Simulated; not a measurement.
# Tl(001): what the surface adds to the bands

A slab of Tl (space group P6₃/mmc) with (001) faces, 6 atomic planes thick (a = 3.456 Å in the plane). Left: states weighed by their share in the top layers of the slab and the vacuum above. Right: by their share in a slice in the middle. Computed with PBEsol (a plane-wave cutoff of 420 eV and 12 × 12 × 1 k-points). Zero is the Fermi level.

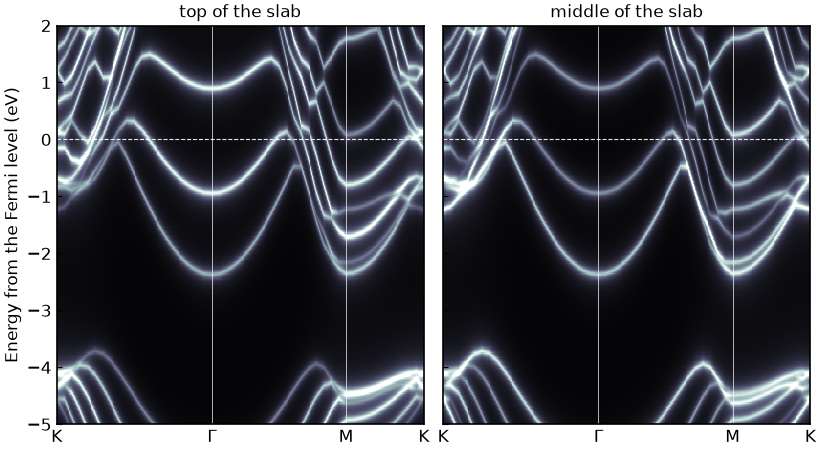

**Which states would you call surface states, and how can you tell?** Those with their weight in the outer layers and next to none in the middle, such as the level at −1.71 eV at M.

**Why are there so many separate lines?** The slab is 6 atomic planes thick, so each bulk band appears as a bundle of standing waves across the film.

Levels at the labelled points that keep to the outer layers:

```
point  energy (eV)  weight in the two outer regions (%)  weight in the middle region (%)
    M        −1.71                                   68                                7
```

For comparison, half of all levels shown have more than 35 % of their weight in the outer regions and more than 16 % in the middle one. In a film of 6 planes other surface states can reach the middle too and so miss this list.

For this picture levels are drawn 100 meV wide (full width at half height), and joined by number between the computed points, so a crossing can look like a narrow gap; bright means much weight. Each panel has its own colour scale. Spin–orbit coupling is left out. It splits the 6p states of Tl by over 1 eV, so the real states there look different.

Run time: 9.9 s on 4 threads of Intel Xeon Platinum 8375C at 2.90GHz (Ice Lake), shared host (SCF, states at listed k-points, fields at the nuclei and DOS, PBEsol, Tl, 6 atoms, k-mesh 12×12×1, cutoff 420 eV).
